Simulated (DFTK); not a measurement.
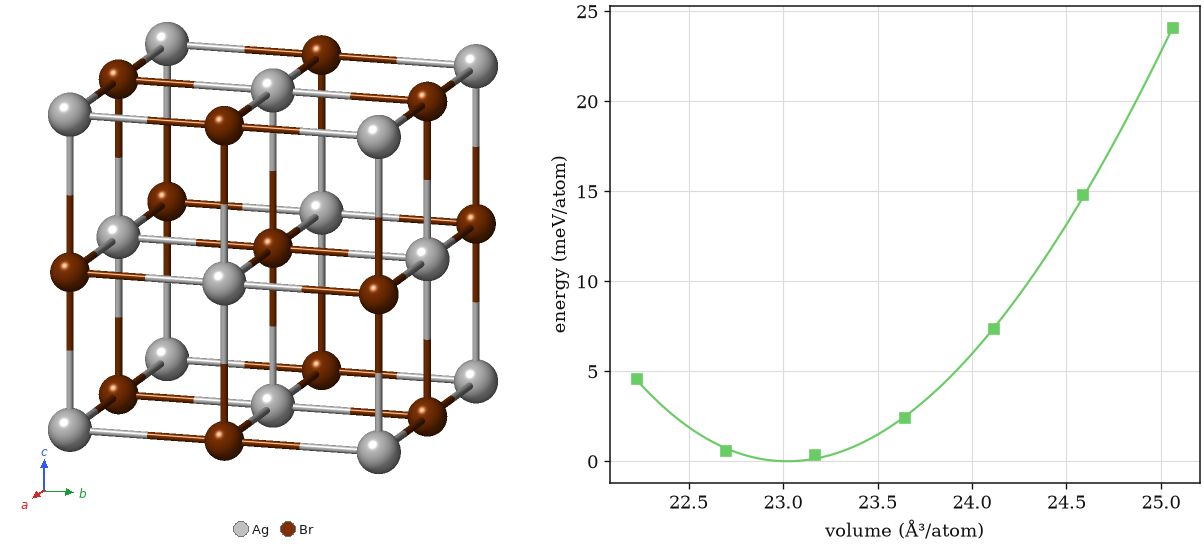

Plotted: energy against volume for AgBr, space group Fm-3m (No. 225). The conventional cell is drawn beside the plot.

Cell as given: a = 4.059 Å, b = 4.059 Å, c = 4.059 Å, α = 60.00°, β = 60.00°, γ = 60.00°; 2 atoms.

Computed with DFTK 0.8.2: plane-wave DFT, no spin polarisation; energies at scaled volumes of the given cell, shape and fractions fixed, counted from the fit's minimum, third-order Birch-Murnaghan fit. Level: PBEsol.

```json
{"setting": "k mesh", "value": "5×5×5"}
{"setting": "occupations", "value": "Fermi–Dirac"}
{"setting": "smearing width", "value": "0.05 eV"}
{"setting": "potentials", "value": "cp2k.nc.sr.pbe.v0_1.semicore.gth"}
{"setting": "wave cutoff", "value": "1007 eV"}
```

This calculation gives: equilibrium volume 23.02 Å³/atom and bulk modulus 49.5 GPa.

Now Ag is replaced by K on all its sites, which gives KBr in the same structure. The second calculation uses wave cutoff 1360.5693 eV and k mesh 4×4×4. How do these quantities change?

The equilibrium volume rises from 23.02 to 35.24 Å³/atom (+53 %) and the bulk modulus falls from 49.5 to 15.4 GPa (−69 %).

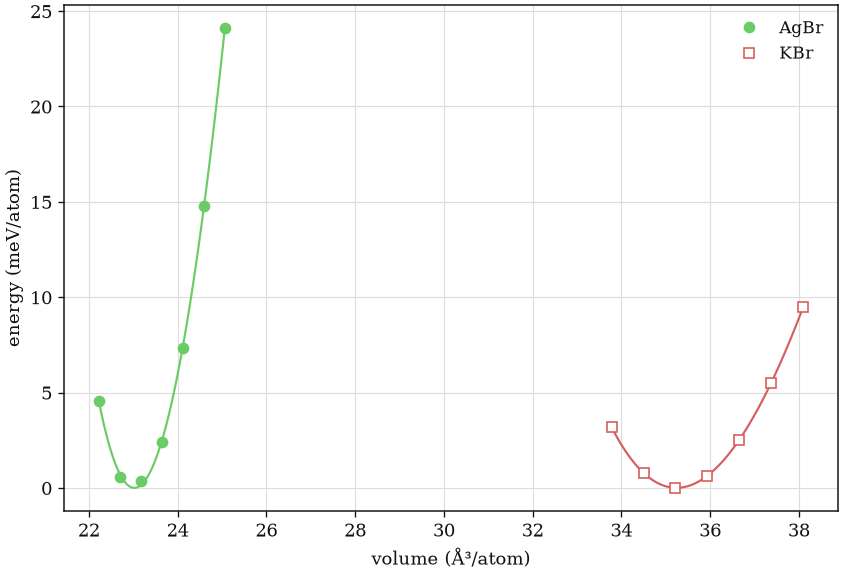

The two results together.

For AgBr, limits of the calculation: the fit and the printed pressures don't fully agree, or the minimum lies near the end of the range.

V0 and the bulk modulus come from third-order Birch–Murnaghan fits.

Timing: of two timed runs behind this (PBEsol equation of state; inputs of 2 atoms), the shorter took 5.3 min of wall time and the longer 10 min, on one thread of AMD EPYC 7571 or Intel Xeon Platinum 8488C (Sapphire Rapids). Launch command: `julia --threads=1 run.jl`. The hosts were shared, so the times are rough.
